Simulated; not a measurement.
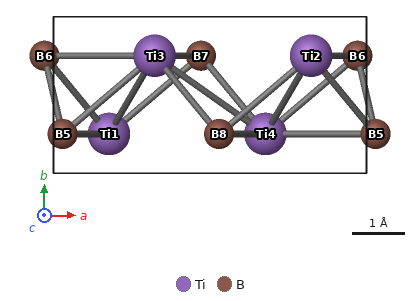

*The structure as given in the input (ball-and-stick view of the cell of the calculation, along the c axis; atoms are numbered from 1 in the order of the input). An atom can appear more than once, as a periodic image.*

**Single-point calculation of TiB**

The run: single-point calculation of TiB (8 atoms in the cell). Method and program: DFT PBE, scalar-relativistic, plane waves, PAW, no spin polarisation.

The structure derives from an entry of the Crystallography Open Database. Figures and captions count atoms from 1; the log counts them from 0 in places.

**Log**
```
scf.n_extra_bands = 8 over 30 filled bands (N_el = 60.0): the run solves 38 bands
Engine: dft, aarch64-unknown-linux-gnu
Pseudopotentials: kind: paw
Pseudopotential: Ti, paw, valence charge 12, recommended cutoff 420 eV (normal), Ti.paw
Pseudopotential: B, paw, valence charge 3, recommended cutoff 420 eV (normal), B.paw
Functional definition: PBE
  parameter kappa = 0.804
  parameter beta = 0.06672455060314922
  exchange = pbe_x(kappa = kappa, mu = beta*pi^2/3)
  correlation = pbe_c(beta = beta)
Crystal: 8 atoms, lattice volume = 85.396 Å³
Basis set: ecut = 420 eV, 1657 PW (Γ), exchange–correlation on 90×48×64 points (8 copies of the dense FFT grid, shifted against one another)
Bands: 38, of which v1, the nominal top of the filled ones, is band 30 counted from 1 (29 counted from 0)
Symmetry: 8 space group operations
Space group: Pnma (ITA 62), of the structure as read, at distance tolerance 4.4e-5 Å
k-points: 140 of 576
Non-local potential: Ti, projectors of the file, l = 0: 3, l = 1: 2, l = 2: 3, l = 3: 1
Non-local potential: B, projectors of the file, l = 0: 2, l = 1: 2, l = 2: 1
PAW form: soft (Blöchl's): semilocal exchange-correlation on the pseudo side does not see the compensation charge
PAW one-centre angular grid: Ti, 590 points (default); XC on 64 Gauss nodes
PAW one-centre angular grid: B, 110 points (default); XC on 64 Gauss nodes
Initial density: read from a saved state, or passed on in memory by an earlier SCF of this step, an earlier step, the calling program or the single point that the run made first
Stability of the state it starts from, as read at its close in the unpolarized treatment: not read negative (Ritz values of 1 − χ₀K, real part plus size of imaginary part, from 1.2 to 1.7, by its mixing steps under the symmetry group of the SCF that read it)
Initial wavefunctions: pseudopotential atomic-orbital guess
Functional: x = pbe(κ = 0.804, μ = 0.2195149727645171), c = pbe(β = 0.06672455060314922)
iter 1 solved again at ethr=1.22e-8 eV; its pass at ethr=3.10e-3 eV (dr2=7.34e-6 eV) is discarded
SCF iter   1: F=—  HF=-10629.051748 eV  |F-HF|=—  |Δ(HF+E_count)|=         —  Δρ=4.28e-6  dr2=8.83e-9  ethr=1.22e-8  ⟨swp⟩=3.5  Hψ=34338  notcnv=0
preconditioner: auto → Kerker (q_TF=auto, 2.572 Å⁻¹)  [metal: Δε(μ)=0.010 eV  Ē_g=5.439 eV  σ=0.050 eV  W_gap=0.11  n_scr=24 (ndim 8)  ℏωp=21.3 eV  f_vac=0.000  D(μ)=4.41/eV (n_scr^D=42)]
SCF iter   2: F=-10629.051748 eV  HF=-10629.051748 eV  |F-HF|=8.55e-11  |Δ(HF+E_count)|=  5.18e-10  Δρ=2.28e-6  dr2=2.86e-9  ethr=1.47e-11  ⟨swp⟩=6.0  Hψ=17838  notcnv=0
SCF 1 converged in 2 iterations: F = -10629.051748 eV  dr2 = 2.86e-9
  greatest PAW one-centre occupation: 0.999 electrons in one spin orbital (limit 2), on the Ti atom at site 3 (counted from 0), in its partial waves of l = 0
NSCF: frozen V_eff on 3 k-points
SCF converged after 2 iterations
Free energy (F): -10629.051748 eV
Harris-Foulkes:  -10629.051748 eV  (|F-HF|=8.55e-11)
Internal energy: -10629.046238 eV  (E = F + TS)
E sigma→0 (E₀):  -10629.048993 eV
Entropy (-TS):   -0.005510 eV (-0.689 meV/atom)
Fermi energy:    13.832386 eV
--- Per-component energies (eV) ---
  E_band       = -496.156272
  E_kinetic    = 1288.575873
  E_local      = -3163.600320  (includes V_loc(G=0)·N_el)
  E_nonlocal   = 70.876552
  E_hartree    = 1323.317707
  E_xc         = -523.956221
  E_vxc        = -648.001413  (∫ρ·V_xc dr)
  E_paw        = -4502.564283  (= ΣΔE_a)
  E_vpaw       = -690.642244  (= ΣTr[D̂ρ^β])
  E_aug_tail   = 0.000434  (compensation charges beyond the density's cutoff)
  E_ewald      = -5121.695981
  E_smearing   = -0.005510  (= −TS)
  E_closure    = -0.000000  (closes the sum)
  Σ components = -10629.051748   (vs F -10629.051748, Δ=0.00e0)
--- Forces (eV/Å), atoms counted from 1 ---
  atom   1  Ti     0.10350052    -0.00000000    -0.02615529
  atom   2  Ti    -0.10350052     0.00000000     0.02615529
  atom   3  Ti    -0.10350052     0.00000000    -0.02615529
  atom   4  Ti     0.10350052    -0.00000000     0.02615529
  atom   5  B      0.04763420     0.00000000    -0.26697505
  atom   6  B     -0.04763420     0.00000000     0.26697505
  atom   7  B     -0.04763420     0.00000000    -0.26697505
  atom   8  B      0.04763420     0.00000000     0.26697505
  max |Σ_I F_I| component: 5.20e-18 eV/Å
--- Band table (eV; the first three rows and the last of 140) ---
  k-point 0: bands = ["-42.4530", "-42.3962", "-42.3509", "-42.3155", "-18.9261", "-18.9158", "-18.8636", "-18.7452", "-18.6757", "-18.6375", "-18.5445", "-18.5268", "-18.4681", "-18.4510", "-18.4086", "-18.4014", "2.8810", "4.5770", "8.4849", "8.8860", "10.1461", "11.0496", "11.2818", "11.4288", "11.8795", "12.5927", "12.9120", "13.1143", "14.4679", "14.6118", "14.7526", "15.0590", "15.3025", "15.4312", "15.4460", "15.8411", "15.9310", "16.1662"]
  k-point 1: bands = ["-42.4492", "-42.3930", "-42.3549", "-42.3185", "-18.9497", "-18.8916", "-18.8306", "-18.7726", "-18.6612", "-18.6311", "-18.5392", "-18.5253", "-18.4746", "-18.4691", "-18.4150", "-18.4070", "2.9666", "4.5477", "8.5881", "8.8538", "9.7660", "11.0696", "11.4304", "11.4612", "12.0073", "12.6370", "12.7607", "13.1025", "14.2458", "14.7019", "14.8571", "15.1161", "15.2872", "15.5439", "15.6002", "15.7097", "16.0050", "16.1719"]
  k-point 2: bands = ["-42.4384", "-42.3842", "-42.3662", "-42.3270", "-18.9627", "-18.8483", "-18.8240", "-18.7652", "-18.6487", "-18.6128", "-18.5238", "-18.5206", "-18.5148", "-18.4930", "-18.4363", "-18.4227", "3.2071", "4.4458", "8.7423", "8.8214", "9.3193", "10.7415", "11.4587", "11.9977", "12.2296", "12.4203", "12.6998", "13.0489", "13.8263", "14.8606", "14.8775", "15.2167", "15.4261", "15.6909", "15.7220", "15.9339", "16.1516", "16.1633"]
  k-point 139: bands = ["-42.3556", "-42.3556", "-42.3556", "-42.3556", "-18.9252", "-18.9252", "-18.9252", "-18.9252", "-18.6558", "-18.6558", "-18.6558", "-18.6558", "-18.4927", "-18.4927", "-18.4927", "-18.4927", "6.5007", "6.5007", "6.5007", "6.5007", "10.7919", "10.7919", "10.7919", "10.7919", "12.1760", "12.1760", "12.1760", "12.1760", "13.3843", "13.3843", "13.3843", "13.3843", "16.2959", "16.2959", "16.2959", "16.2959", "17.3404", "17.3404"]
--- Band densities, each state counted as filled ---
  window                                       electrons  max residual (eV)  cut levels
  e_range: [-0.25, 0.25]                        2.041667             1.8e-4           0
  e_range: [-1.2, 0]                            6.090278             2.3e-6           0
  e_range: [0, 1.2]                             3.822917             2.3e-4           0
  e_range: [-10.97, -7.3]                       4.097222             2.4e-6           0
  e_range: [-7.3, -3.65]                        5.815972             1.7e-6           0
```

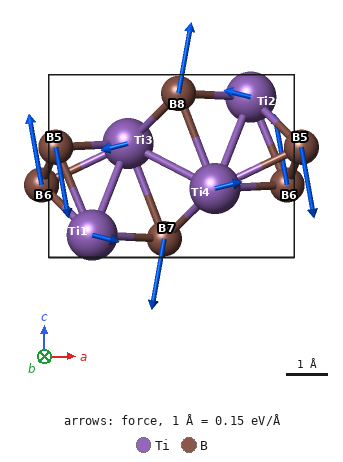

*Forces on the atoms as blue arrows (ball-and-stick view of the cell of the calculation, along the b axis; atoms are numbered from 1 in the order of the input).*

The largest act on all 4 B atoms (0.27 eV/Å); all 4 Ti atoms (0.11 eV/Å). The geometry is not a stationary point of this energy.

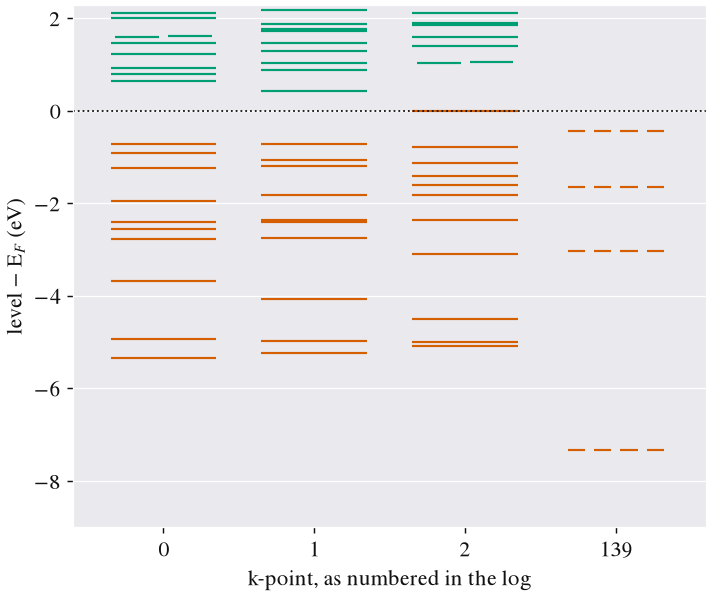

*Kohn–Sham levels near the Fermi level (dotted) at the few k-points that the log prints; levels within 0.02 eV of each other stand side by side.*

The system is metallic on the full mesh.

The run was set up as follows.

**The input**
```yaml
crystal:
  lattice:
    - [6.12, 0.0, 0.0]
    - [0.0, 3.06, 0.0]
    - [0.0, 0.0, 4.56]
  atoms:
    - { symbol: Ti, position: [0.177, 0.25, 0.123] }
    - { symbol: Ti, position: [0.823, 0.75, 0.877] }
    - { symbol: Ti, position: [0.323, 0.75, 0.623] }
    - { symbol: Ti, position: [0.677, 0.25, 0.377] }
    - { symbol: B, position: [0.029, 0.25, 0.603] }
    - { symbol: B, position: [0.971, 0.75, 0.397] }
    - { symbol: B, position: [0.471, 0.75, 0.103] }
    - { symbol: B, position: [0.529, 0.25, 0.897] }
basis:
  ecutwfc: 420
  fft_grid_basis: typed
kpoints:
  mp_grid: { grid: [6, 12, 8] }
hamiltonian:
  xc: pbe
  pseudopotentials: { kind: paw }
scf:
  occupations: { method: gaussian, width: 0.05 }
  n_extra_bands: 8
output:
  forces: true
  stress: false
  eigenvalues: true
  bader: false
  write_density: false
  volumetric_format: npy
  band_densities:
    - { e_range: [-0.25, 0.25] }
    - { e_range: [-1.2, 0.0] }
    - { e_range: [0.0, 1.2] }
    - { e_range: [-10.97, -7.3] }
    - { e_range: [-7.3, -3.65] }
  dos:
    e_range: [-30, 8]
    de: 0.02
    method: { smearing: { sigma: 0.03, scheme: gaussian } }
    projected: { site_lists: { B: [B], Ti: [Ti] } }
checkpoint:
  read: start.run
  write: ck
  compress: false
  write_wavefunctions: false
  write_every: 100000
```

Launch command:
```bash
dft run input.yaml --threads 2 --pin off --max-ram 4096MiB --backend cpu --events-out ev --progress --plain --runs-dir out
```

**Key numbers**

| quantity | value |
| --- | --- |
| outcome | converged |
| space group (tolerance 0.01 Å) | Pnma (62) |
| electrons treated | 60 |
| free energy | −10629.0517 eV |
| Fermi energy | 13.832 eV |
| gap on the k-point mesh | none (metallic) |
| largest force (length of the vector) | 0.271 eV/Å |
| hardware | 2 threads of Arm Neoverse N1, 98 GiB of memory available, shared host |
| wall time | 23 s (CPU time 44 s) |
| peak memory | 0.58 GiB |
